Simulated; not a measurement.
**Charge state +4 of Nb_Li in LiNbF6 (R-3)**

Wanted: the geometry of Nb_Li at charge +4 in LiNbF6 (R-3), and the states that it brings. We take a cell of 64 host atoms with 1 Li taken out and 1 Nb put in.

Main program and level: unnamed code; plane-wave PAW DFT, PBEsol; relaxation and single points of a defect supercell at fixed charge in a uniform background.

## Step 1: The starting structure

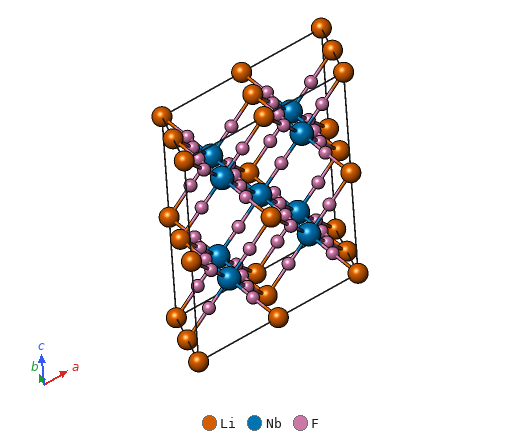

Start, viewed slightly off an axis; lithium orange, niobium blue, fluorine pink. Bonds to atoms that aren't drawn are left out. Some periodic images of atoms are drawn too.

The cell holds 64 atoms: 7 Li, 9 Nb and 48 F. Cell: a = 11.121 Å, b = 11.121 Å, c = 11.121 Å, α = 60.0°, β = 60.0°, γ = 60.0°. It derives from LiNbF6 (space group R-3). Nearest the centre at fractional (0.250, 0.250, 0.750): Nb9 at 0.00 Å, F11 at 2.03 Å, F15 at 2.03 Å, F12 at 2.03 Å, F13 at 2.03 Å, F14 at 2.03 Å, F16 at 2.03 Å, Nb58 at 3.93 Å. The cell carries charge +4.

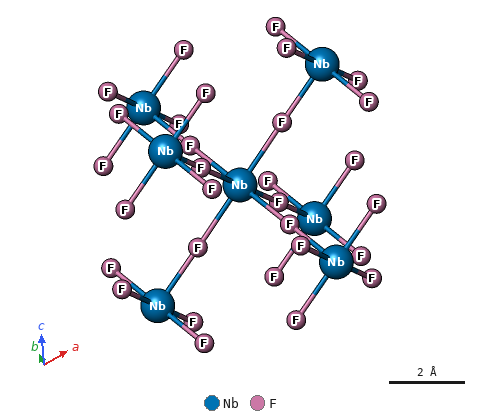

The atoms within 5 Å of the centre.

The host's dielectric constants go in as inputs: 2.11 for the electrons alone, 6.37 with the ions, from a response run on this crystal (DFPT, PBEsol) at that run's own cell.

The cell's shortest repeat is 11.1 Å.

## Step 2: Geometry, PBEsol

Random displacements of about 0.05 Å break the site symmetry at the start, so that the relaxation can reach a distorted minimum if there is one. Forces are taken at one point at (¼, ¼, ¼). The cell holds 4 electrons fewer than the neutral one, with a uniform background that keeps it neutral on the whole.

A first try with fixed occupations did not converge (100 cycles in all, 79 s). This run has a Fermi–Dirac width of 0.01 eV.

File qp4.relax_smeared/input.yaml:

```yaml
crystal:
  lattice:
    - [5.55828316, 3.20907631, 9.08242326]
    - [-5.55828316, 3.20907631, 9.08242326]
    - [0.0, -6.41815253, 9.08242329]
  atoms:
    - { symbol: Li, position: [0.25, 0.25, 0.25] }
    - { symbol: Nb, position: [0.0, 0.0, 0.0] }
    - { symbol: F, position: [0.12096965, 0.38015616, 0.3779707] }
    - { symbol: F, position: [0.38015616, 0.3779707, 0.12096965] }
    - { symbol: F, position: [0.3779707, 0.12096965, 0.38015616] }
    - { symbol: F, position: [0.37903035, 0.11984384, 0.1220293] }
    - { symbol: F, position: [0.11984384, 0.1220293, 0.37903035] }
    - { symbol: F, position: [0.1220293, 0.37903035, 0.11984384] }
    - { symbol: Nb, position: [0.25, 0.25, 0.75] }
    - { symbol: Nb, position: [0.0, 0.0, 0.5] }
    - { symbol: F, position: [0.12096965, 0.38015616, 0.8779707] }
    - { symbol: F, position: [0.38015616, 0.3779707, 0.62096965] }
    - { symbol: F, position: [0.3779707, 0.12096965, 0.88015616] }
    - { symbol: F, position: [0.37903035, 0.11984384, 0.6220293] }
    - { symbol: F, position: [0.11984384, 0.1220293, 0.87903035] }
    - { symbol: F, position: [0.1220293, 0.37903035, 0.61984384] }
    - { symbol: Li, position: [0.25, 0.75, 0.25] }
    - { symbol: Nb, position: [0.0, 0.5, 0.0] }
    - { symbol: F, position: [0.12096965, 0.88015616, 0.3779707] }
    - { symbol: F, position: [0.38015616, 0.8779707, 0.12096965] }
    - { symbol: F, position: [0.3779707, 0.62096965, 0.38015616] }
    - { symbol: F, position: [0.37903035, 0.61984384, 0.1220293] }
    - { symbol: F, position: [0.11984384, 0.6220293, 0.37903035] }
    - { symbol: F, position: [0.1220293, 0.87903035, 0.11984384] }
    - { symbol: Li, position: [0.25, 0.75, 0.75] }
    - { symbol: Nb, position: [0.0, 0.5, 0.5] }
    - { symbol: F, position: [0.12096965, 0.88015616, 0.8779707] }
    - { symbol: F, position: [0.38015616, 0.8779707, 0.62096965] }
    - { symbol: F, position: [0.3779707, 0.62096965, 0.88015616] }
    - { symbol: F, position: [0.37903035, 0.61984384, 0.6220293] }
    - { symbol: F, position: [0.11984384, 0.6220293, 0.87903035] }
    - { symbol: F, position: [0.1220293, 0.87903035, 0.61984384] }
    - { symbol: Li, position: [0.75, 0.25, 0.25] }
    - { symbol: Nb, position: [0.5, 0.0, 0.0] }
    - { symbol: F, position: [0.62096965, 0.38015616, 0.3779707] }
    - { symbol: F, position: [0.88015616, 0.3779707, 0.12096965] }
    - { symbol: F, position: [0.8779707, 0.12096965, 0.38015616] }
    - { symbol: F, position: [0.87903035, 0.11984384, 0.1220293] }
    - { symbol: F, position: [0.61984384, 0.1220293, 0.37903035] }
    - { symbol: F, position: [0.6220293, 0.37903035, 0.11984384] }
    - { symbol: Li, position: [0.75, 0.25, 0.75] }
    - { symbol: Nb, position: [0.5, 0.0, 0.5] }
    - { symbol: F, position: [0.62096965, 0.38015616, 0.8779707] }
    - { symbol: F, position: [0.88015616, 0.3779707, 0.62096965] }
    - { symbol: F, position: [0.8779707, 0.12096965, 0.88015616] }
    - { symbol: F, position: [0.87903035, 0.11984384, 0.6220293] }
    - { symbol: F, position: [0.61984384, 0.1220293, 0.87903035] }
    - { symbol: F, position: [0.6220293, 0.37903035, 0.61984384] }
    - { symbol: Li, position: [0.75, 0.75, 0.25] }
    - { symbol: Nb, position: [0.5, 0.5, 0.0] }
    - { symbol: F, position: [0.62096965, 0.88015616, 0.3779707] }
    - { symbol: F, position: [0.88015616, 0.8779707, 0.12096965] }
    - { symbol: F, position: [0.8779707, 0.62096965, 0.38015616] }
    - { symbol: F, position: [0.87903035, 0.61984384, 0.1220293] }
    - { symbol: F, position: [0.61984384, 0.6220293, 0.37903035] }
    - { symbol: F, position: [0.6220293, 0.87903035, 0.11984384] }
    - { symbol: Li, position: [0.75, 0.75, 0.75] }
    - { symbol: Nb, position: [0.5, 0.5, 0.5] }
    - { symbol: F, position: [0.62096965, 0.88015616, 0.8779707] }
    - { symbol: F, position: [0.88015616, 0.8779707, 0.62096965] }
    - { symbol: F, position: [0.8779707, 0.62096965, 0.88015616] }
    - { symbol: F, position: [0.87903035, 0.61984384, 0.6220293] }
    - { symbol: F, position: [0.61984384, 0.6220293, 0.87903035] }
    - { symbol: F, position: [0.6220293, 0.87903035, 0.61984384] }
  host:
    repeats: [2, 2, 2]
    atoms:
      - { symbol: Li, position: [0.5, 0.5, 0.5] }
      - { symbol: Nb, position: [0.0, 0.0, 0.0] }
      # ... 6 more atoms of the perfect host
total_charge: 4
basis:
  ecutwfc: 420
  xc_grid: 2
hamiltonian:
  xc: pbesol
kpoints:
  mp_grid: { grid: [1, 1, 1], shift: [0.25, 0.25, 0.25] }
scf:
  occupations: { method: fermi_dirac, width: 0.01 }
  max_iter: 100
output:
  forces: true
  charged_corrections:
    epsilon: 2.11
    static_epsilon: 6.37
    defect_position: [0.25, 0.25, 0.75]
relax:
  f_tol: 0.02
  max_steps: 80
  random_displacement: { amplitude: 0.05, seed: 7017 }
checkpoint:
  write: "../qp4.relax_smeared.run"
  compress: false
  write_wavefunctions: true
  write_every: 100000
```

On the command line:

```
dft run input.yaml --threads 4 --pin off --max-ram 7536MiB --backend cpu --events-out ev --progress --plain --runs-dir out
```

Numbers of over 12 decimals in the logs are rounded to 6 here.

What it wrote:

```text
[... repeated set-up lines and file paths are left out, and long positions are rounded to six places ...]
Engine: dft, aarch64-unknown-linux-gnu
Pseudopotentials: kind: paw
Pseudopotential: Li, paw, valence charge 3, recommended cutoff 420 eV (normal), Li.paw
Pseudopotential: Nb, paw, valence charge 13, recommended cutoff 420 eV (normal), Nb.paw
Pseudopotential: F, paw, valence charge 7, recommended cutoff 420 eV (normal), F.paw
Functional definition: PBEsol
  exchange = pbesol_x
  correlation = pbesol_c
Crystal: 64 atoms, lattice volume = 972.017 Å³
Basis set: ecut = 420 eV, 18907 PW (Γ), exchange–correlation on 150×150×150 points (8 copies of the dense FFT grid, shifted against one another)
Bands: 299, of which v1, the nominal top of the filled ones, is band 235 counted from 1 (234 counted from 0)
Symmetry: 1 space group operations
k-points: 1
Non-local potential: Li, projectors of the file, l = 0: 3, l = 1: 2, l = 2: 1
Non-local potential: Nb, projectors of the file, l = 0: 3, l = 1: 2, l = 2: 2, l = 3: 1
Non-local potential: F, projectors of the file, l = 0: 2, l = 1: 2, l = 2: 1
PAW form: soft (Blöchl's): semilocal exchange-correlation on the pseudo side does not see the compensation charge
PAW frozen core: Nb, regenerated for the run's functional, and the local potential with it (the file was generated under x = pbe(κ = 0.804, μ = 0.219515), c = pbe(β = 0.066725))
PAW frozen core: F, regenerated for the run's functional, and the local potential with it (the file was generated under x = pbe(κ = 0.804, μ = 0.219515), c = pbe(β = 0.066725))
PAW one-centre angular grid: Li, 110 points (default); XC on 64 Gauss nodes
PAW one-centre angular grid: Nb, 590 points (default); XC on 64 Gauss nodes
PAW one-centre angular grid: F, 110 points (default); XC on 64 Gauss nodes
Initial density: superposition of atomic densities (neutral atoms scaled as one to the charged cell's electrons: chi_scale 0, normalization atom), corrected by the library's trained network
Initial wavefunctions: pseudopotential atomic-orbital guess
Functional: x = pbesol(κ = 0.804, μ = 0.123457), c = pbesol(β = 0.046)
SCF iter   1: F=—  HF=-80376.207002 eV  |F-HF|=—  |Δ(HF+E_count)|=         —  Δρ=2.40e-2  dr2=1.69e1  ethr=1.77e-3  ⟨swp⟩=6.0  Hψ=1052  notcnv=0  defer=37
preconditioner: auto → Resta (q_TF=auto, 2.417 Å⁻¹)  ε∞=3.6  [insulator: Δε(μ)=3.410 eV  Ē_g=14.508 eV  σ=0.010 eV  W_gap=1.00  n_scr=258 (ndim 8)  ℏωp=23.3 eV  f_vac=0.284  D(μ)=0.00/eV (n_scr^D=0)  ε∞_Penn≈3.6]
SCF iter   2: F=—  HF=-80371.704378 eV  |F-HF|=—  |Δ(HF+E_count)|=    4.50e0  Δρ=1.06e-2  dr2=2.18e0  ethr=1.77e-3  ⟨swp⟩=3.0  Hψ=589  notcnv=0  defer=59
SCF iter   3: F=—  HF=-80376.572809 eV  |F-HF|=—  |Δ(HF+E_count)|=    4.87e0  Δρ=9.00e-2  dr2=2.06e2  ethr=4.65e-4  ⟨swp⟩=3.0  Hψ=545  notcnv=0  defer=57  recentre
SCF iter   4: F=—  HF=-80371.772624 eV  |F-HF|=—  |Δ(HF+E_count)|=    4.80e0  Δρ=1.02e-2  dr2=2.89e0  ethr=4.65e-4  ⟨swp⟩=3.0  Hψ=575  notcnv=0  defer=57
SCF iter   5: F=—  HF=-80371.772989 eV  |F-HF|=—  |Δ(HF+E_count)|=   3.64e-4  Δρ=6.68e-2  dr2=1.13e2  ethr=4.65e-4  ⟨swp⟩=2.0  Hψ=354  notcnv=0  defer=57  recentre
SCF iter   6: F=—  HF=-80371.503609 eV  |F-HF|=—  |Δ(HF+E_count)|=   2.69e-1  Δρ=8.11e-3  dr2=1.70e0  ethr=4.65e-4  ⟨swp⟩=2.0  Hψ=244  notcnv=0  defer=57
SCF iter   7: F=—  HF=-80371.516991 eV  |F-HF|=—  |Δ(HF+E_count)|=   1.34e-2  Δρ=7.89e-3  dr2=1.98e0  ethr=3.61e-4  ⟨swp⟩=2.0  Hψ=245  notcnv=0  defer=57
SCF iter   8: F=—  HF=-80371.490700 eV  |F-HF|=—  |Δ(HF+E_count)|=   2.63e-2  Δρ=3.98e-2  dr2=3.51e1  ethr=3.61e-4  ⟨swp⟩=2.0  Hψ=349  notcnv=0  defer=57  recentre
SCF iter   9: F=—  HF=-80371.464130 eV  |F-HF|=—  |Δ(HF+E_count)|=   2.66e-2  Δρ=4.13e-2  dr2=4.31e1  ethr=3.61e-4  ⟨swp⟩=1.0  Hψ=242  notcnv=0  defer=57
SCF iter  10: F=—  HF=-80371.423286 eV  |F-HF|=—  |Δ(HF+E_count)|=   4.08e-2  Δρ=7.17e-3  dr2=7.35e-1  ethr=3.61e-4  ⟨swp⟩=2.0  Hψ=249  notcnv=0  defer=57
SCF iter  11: F=—  HF=-80371.446183 eV  |F-HF|=—  |Δ(HF+E_count)|=   2.29e-2  Δρ=4.12e-2  dr2=3.84e1  ethr=1.56e-4  ⟨swp⟩=2.0  Hψ=253  notcnv=0  defer=57  recentre
SCF iter  12: F=—  HF=-80371.468021 eV  |F-HF|=—  |Δ(HF+E_count)|=   2.18e-2  Δρ=7.58e-3  dr2=1.77e0  ethr=1.56e-4  ⟨swp⟩=2.0  Hψ=349  notcnv=0  defer=57
SCF iter  13: F=—  HF=-80371.412260 eV  |F-HF|=—  |Δ(HF+E_count)|=   5.58e-2  Δρ=7.04e-3  dr2=1.49e0  ethr=1.56e-4  ⟨swp⟩=2.0  Hψ=247  notcnv=0  defer=57
SCF iter  14: F=—  HF=-80371.367200 eV  |F-HF|=—  |Δ(HF+E_count)|=   4.51e-2  Δρ=4.63e-3  dr2=4.45e-1  ethr=1.56e-4  ⟨swp⟩=2.0  Hψ=243  notcnv=0  defer=57
SCF iter  15: F=—  HF=-80371.367119 eV  |F-HF|=—  |Δ(HF+E_count)|=   8.10e-5  Δρ=5.05e-3  dr2=7.14e-1  ethr=9.47e-5  ⟨swp⟩=1.0  Hψ=242  notcnv=0  defer=57
SCF iter  16: F=—  HF=-80371.361545 eV  |F-HF|=—  |Δ(HF+E_count)|=   5.57e-3  Δρ=3.70e-3  dr2=2.05e-1  ethr=9.47e-5  ⟨swp⟩=1.0  Hψ=242  notcnv=0  defer=57
SCF iter  17: F=—  HF=-80371.364043 eV  |F-HF|=—  |Δ(HF+E_count)|=   2.50e-3  Δρ=4.92e-3  dr2=7.14e-1  ethr=4.37e-5  ⟨swp⟩=1.0  Hψ=344  notcnv=0  defer=57  recentre
SCF iter  18: F=—  HF=-80371.370482 eV  |F-HF|=—  |Δ(HF+E_count)|=   6.44e-3  Δρ=1.62e-2  dr2=6.65e0  ethr=4.37e-5  ⟨swp⟩=1.0  Hψ=242  notcnv=0  defer=57
SCF iter  19: F=—  HF=-80371.372922 eV  |F-HF|=—  |Δ(HF+E_count)|=   2.44e-3  Δρ=1.83e-2  dr2=9.39e0  ethr=4.37e-5  ⟨swp⟩=1.0  Hψ=242  notcnv=0  defer=57
SCF iter  20: F=—  HF=-80371.361542 eV  |F-HF|=—  |Δ(HF+E_count)|=   1.14e-2  Δρ=4.85e-3  dr2=7.04e-1  ethr=4.37e-5  ⟨swp⟩=2.0  Hψ=244  notcnv=0  defer=57
SCF iter  21: F=—  HF=-80371.389011 eV  |F-HF|=—  |Δ(HF+E_count)|=   2.75e-2  Δρ=6.78e-3  dr2=1.38e0  ethr=4.37e-5  ⟨swp⟩=2.0  Hψ=243  notcnv=0  defer=57
SCF iter  22: F=—  HF=-80371.397928 eV  |F-HF|=—  |Δ(HF+E_count)|=   8.92e-3  Δρ=6.99e-3  dr2=1.43e0  ethr=4.37e-5  ⟨swp⟩=1.0  Hψ=242  notcnv=0  defer=57
SCF iter  23: F=—  HF=-80371.368731 eV  |F-HF|=—  |Δ(HF+E_count)|=   2.92e-2  Δρ=5.51e-3  dr2=7.60e-1  ethr=4.37e-5  ⟨swp⟩=2.0  Hψ=244  notcnv=0  defer=57
SCF iter  24: F=—  HF=-80371.358483 eV  |F-HF|=—  |Δ(HF+E_count)|=   1.02e-2  Δρ=4.47e-3  dr2=5.31e-1  ethr=4.37e-5  ⟨swp⟩=1.0  Hψ=344  notcnv=0  defer=57
SCF iter  25: F=—  HF=-80371.373445 eV  |F-HF|=—  |Δ(HF+E_count)|=   1.50e-2  Δρ=1.97e-2  dr2=1.13e1  ethr=4.37e-5  ⟨swp⟩=2.0  Hψ=243  notcnv=0  defer=57  recentre
SCF iter  26: F=—  HF=-80371.351879 eV  |F-HF|=—  |Δ(HF+E_count)|=   2.16e-2  Δρ=2.08e-3  dr2=9.07e-2  ethr=4.37e-5  ⟨swp⟩=1.0  Hψ=242  notcnv=0  defer=57
SCF iter  27: F=—  HF=-80371.352212 eV  |F-HF|=—  |Δ(HF+E_count)|=   3.33e-4  Δρ=1.98e-3  dr2=4.71e-2  ethr=1.93e-5  ⟨swp⟩=1.0  Hψ=242  notcnv=0  defer=57
[...]
SCF iter  40: F=-80371.352475 eV  HF=-80371.352475 eV  |F-HF|=1.06e-8  |Δ(HF+E_count)|=   3.14e-8  Δρ=5.93e-6  dr2=2.89e-7  ethr=2.13e-9  ⟨swp⟩=1.0  Hψ=545  notcnv=0
SCF 1 converged in 40 iterations: F = -80371.352475 eV  dr2 = 2.89e-7
  greatest PAW one-centre occupation: 1.000 electrons in one spin orbital (limit 2), on the Li atom at site 24 (counted from 0), in its partial waves of l = 0
relax step   1: F+E_penalty+E_count = -80371.35247500 eV  Δ(F+E_penalty+E_count) = +0.000e0 eV  max|allowed force component| = 6.553e0 eV/Å  Δτ_max = 0.0000 Å  (40 SCF iters, dr2 threshold 1.00e-5 eV, accepted)
[... the SCF cycles and remarks between the steps are left out from here to the last step ...]
relax step   2: F+E_penalty+E_count = -80377.40886372 eV  Δ(F+E_penalty+E_count) = -6.056e0 eV  max|allowed force component| = 3.022e0 eV/Å  Δτ_max = 0.1121 Å  (8 SCF iters, dr2 threshold 1.00e-4 eV, accepted)
relax step   3: F+E_penalty+E_count = -80379.14222368 eV  Δ(F+E_penalty+E_count) = -1.733e0 eV  max|allowed force component| = 2.101e0 eV/Å  Δτ_max = 0.1687 Å  (7 SCF iters, dr2 threshold 1.00e-4 eV, accepted)
relax step   4: F+E_penalty+E_count = -80379.60369632 eV  Δ(F+E_penalty+E_count) = -4.615e-1 eV  max|allowed force component| = 8.220e-1 eV/Å  Δτ_max = 0.1206 Å  (6 SCF iters, dr2 threshold 1.00e-4 eV, accepted)
relax step   5: F+E_penalty+E_count = -80379.78725613 eV  Δ(F+E_penalty+E_count) = -1.836e-1 eV  max|allowed force component| = 1.547e-1 eV/Å  Δτ_max = 0.0603 Å  (6 SCF iters, dr2 threshold 1.00e-4 eV, accepted)
relax step   6: F+E_penalty+E_count = -80379.87155425 eV  Δ(F+E_penalty+E_count) = -8.430e-2 eV  max|allowed force component| = 1.568e-1 eV/Å  Δτ_max = 0.2000 Å  (8 SCF iters, dr2 threshold 1.50e-6 eV, accepted)
relax step   7: F+E_penalty+E_count = -80379.92695500 eV  Δ(F+E_penalty+E_count) = -5.540e-2 eV  max|allowed force component| = 3.572e-1 eV/Å  Δτ_max = 0.1957 Å  (8 SCF iters, dr2 threshold 1.54e-6 eV, accepted)
relax step   8: F+E_penalty+E_count = -80379.99376934 eV  Δ(F+E_penalty+E_count) = -6.681e-2 eV  max|allowed force component| = 2.901e-2 eV/Å  Δτ_max = 0.1148 Å  (5 SCF iters, dr2 threshold 1.00e-4 eV, accepted)
relax step   9: F+E_penalty+E_count = -80379.99379761 eV  Δ(F+E_penalty+E_count) = -2.828e-5 eV  max|allowed force component| = 2.793e-2 eV/Å  Δτ_max = 0.0000 Å  (6 SCF iters, accepted)
relax step  10: F+E_penalty+E_count = -80379.99824549 eV  Δ(F+E_penalty+E_count) = -4.448e-3 eV  max|allowed force component| = 8.212e-3 eV/Å  Δτ_max = 0.0414 Å  (8 SCF iters, accepted)
SCF iter   1: F=—  HF=-80379.997379 eV  |F-HF|=—  |Δ(HF+E_count)|=         —  Δρ=1.32e-3  dr2=5.58e-3  ethr=1.26e-5  ⟨swp⟩=5.0  Hψ=772  notcnv=0  defer=55
SCF iter   2: F=—  HF=-80379.997357 eV  |F-HF|=—  |Δ(HF+E_count)|=   2.24e-5  Δρ=6.80e-4  dr2=1.41e-3  ethr=1.19e-6  ⟨swp⟩=2.0  Hψ=349  notcnv=0  defer=55
SCF iter   3: F=—  HF=-80379.997618 eV  |F-HF|=—  |Δ(HF+E_count)|=   2.61e-4  Δρ=3.15e-4  dr2=6.11e-4  ethr=3.00e-7  ⟨swp⟩=2.0  Hψ=446  notcnv=0  defer=55
SCF iter   4: F=—  HF=-80379.997511 eV  |F-HF|=—  |Δ(HF+E_count)|=   1.07e-4  Δρ=4.93e-5  dr2=1.81e-5  ethr=1.30e-7  ⟨swp⟩=2.0  Hψ=414  notcnv=0  defer=55
SCF iter   5: F=—  HF=-80379.998893 eV  |F-HF|=—  |Δ(HF+E_count)|=   1.38e-3  Δρ=1.47e-5  dr2=1.83e-6  ethr=3.85e-9  ⟨swp⟩=2.0  Hψ=451  notcnv=0  defer=55
SCF iter   6: F=—  HF=-80379.998894 eV  |F-HF|=—  |Δ(HF+E_count)|=   1.07e-6  Δρ=1.23e-5  dr2=1.10e-6  ethr=3.89e-10  ⟨swp⟩=2.0  Hψ=436  notcnv=0  defer=55
SCF iter   7: F=-80379.998894 eV  HF=-80379.998894 eV  |F-HF|=1.97e-8  |Δ(HF+E_count)|=   4.56e-8  Δρ=2.13e-6  dr2=6.29e-8  ethr=2.13e-11  ⟨swp⟩=2.0  Hψ=956  notcnv=0
SCF 11 converged in 7 iterations: F = -80379.998894 eV  dr2 = 6.29e-8
relax step  11: F+E_penalty+E_count = -80379.99889432 eV  Δ(F+E_penalty+E_count) = -6.488e-4 eV  max|allowed force component| = 7.210e-3 eV/Å  Δτ_max = 0.0310 Å  (7 SCF iters, accepted)
NSCF: frozen V_eff on 1 k-points
the band table was solved once a step of the walk had ended and its energy, with any forces and stress, was formed, with the checks that follow a solve (1120 applications of the Hamiltonian). They found nothing against the state; [...]
SCF converged after 7 iterations
Free energy (F): -80379.998894 eV
Harris-Foulkes:  -80379.998894 eV  (|F-HF|=1.97e-8)
Internal energy: -80379.998894 eV  (E = F + TS)
E sigma→0 (E₀):  -80379.998894 eV
Fermi energy:    1.537449 eV
--- Per-component energies (eV) ---
  E_band       = -5903.750555
  E_kinetic    = 13491.309926
  E_local      = -49740.184649  (includes V_loc(G=0)·N_el)
  E_nonlocal   = 4328.869622
  E_hartree    = 18496.913034
  E_xc         = -5360.169138
  E_vxc        = -6796.389856  (∫ρ·V_xc dr)
  E_paw        = -36560.804746  (= ΣΔE_a)
  E_vpaw       = -4181.281932  (= ΣTr[D̂ρ^β])
  E_aug_tail   = 0.097750  (compensation charges beyond the density's cutoff)
  E_ewald      = -25039.766321
  E_core_change = 3.735627  (= ΣΔE_core)
  E_smearing   = -0.000000  (= −TS)
  E_closure    = 0.000000  (closes the sum)
  E_deformation_potential = 39.959687  (in the stress; not in F)
  Σ components = -80379.998894   (vs F -80379.998894, Δ=0.00e0)
--- Forces (eV/Å), atoms counted from 1 ---
  atom   1  Li    -0.00000964     0.00178650     0.00039005
  atom   2  Nb    -0.00048789     0.00721003     0.00633864
  [... 6 atoms left out ...]
  atom   9  Nb     0.00337686     0.00437560     0.00404557
  [... 1 atom left out ...]
  atom  11  F     -0.00059076    -0.00226627     0.00065700
  atom  12  F      0.00069608    -0.00314557    -0.00218164
  atom  13  F     -0.00087908     0.00230717     0.00144252
  atom  14  F     -0.00245207     0.00146149     0.00016574
  atom  15  F      0.00092395    -0.00482339    -0.00450824
  atom  16  F     -0.00182674     0.00143600    -0.00325636
  [... 1 atom left out ...]
  atom  18  Nb    -0.00414055     0.00069506    -0.00090774
  [... 15 atoms left out ...]
  atom  34  Nb     0.00070070    -0.00389533     0.00340681
  [... 23 atoms left out ...]
  atom  58  Nb    -0.00250730     0.00280890     0.00119358
  [... 6 atoms left out ...]
  max |Σ_I F_I| component: 1.30e-5 eV/Å
--- Charged-cell corrections in eV (Makov–Payne, q = +4.000 e, ε = 6.370) ---
  F (periodic)     = -80379.998894  (uncorrected; the corrections below are reported, never added to it)
  E_corr1          = +5.272914  (monopole, q²α_M/2εL)
  F Makov-Payne    = -80374.725980  (F + E_corr1; no measured alignment; for a localised charge, not one spread in a band: unchecked)
  no potential alignment in this run, which stands beside a crystal: run the host's input off dft write-host-input, and read the two finished runs by dft place-levels (neither reads a slab, a wire or a sheet, whose cell leaves a vacuum)
--- Band table (eV) ---
  k-point 0: bands = ["-55.9461", "-54.5462", "-54.5461", "-54.5458", [... 291 left out ...] "11.7484", "11.7492", "11.8155", "12.0947"]
--- Relaxed structure (11 steps of the walk, 11 accepted, 0 SCFs on fresh bases) ---
  F+E_penalty+E_count = -80379.99889432 eV   max|allowed force component| = 7.210e-3 eV/Å
  atoms:
    - { symbol: Li, position: [0.249359, 0.249617, 0.251412] }
    - { symbol: Nb, position: [-0.006193, -0.019310, 0.014015] }
    [... 6 atoms left out ...]
    - { symbol: Nb, position: [0.249351, 0.249650, 0.751343] }
    [... 1 atom left out ...]
    - { symbol: F, position: [0.131694, 0.398283, 0.841843] }
    - { symbol: F, position: [0.398223, 0.339998, 0.633377] }
    - { symbol: F, position: [0.339879, 0.131302, 0.900018] }
    - { symbol: F, position: [0.367381, 0.101018, 0.660769] }
    - { symbol: F, position: [0.100622, 0.159394, 0.869277] }
    - { symbol: F, position: [0.158964, 0.367946, 0.602651] }
    [... 1 atom left out ...]
    - { symbol: Nb, position: [-0.013193, 0.505234, 0.020069] }
    [... 15 atoms left out ...]
    - { symbol: Nb, position: [0.518049, -0.012837, 0.006817] }
    [... 23 atoms left out ...]
    - { symbol: Nb, position: [0.504877, 0.518238, 0.488892] }
    [... 6 atoms left out ...]
```

It took 3 min on 4 threads of Arm Neoverse V1, shared host; peak memory 1.9 GiB.

(Part 1 of 2 ends here.)

[Logs are printed without paths, hosts, clocks, repeated set-up lines and the standing remarks that a program may print on its own settings, such as how far it seeks lower states.]

[Hosts, paths, dates, database ids (printed as entryN), source tags and the programs' standing remarks are cut or masked in the printed files.]

[A defect's name tells the site on which it was built; relaxed atoms can leave that site.]

[For some hosts the program warned that the k-mesh of the response run may be too coarse for force constants and the static dielectric constant; such warnings are not shown here.]
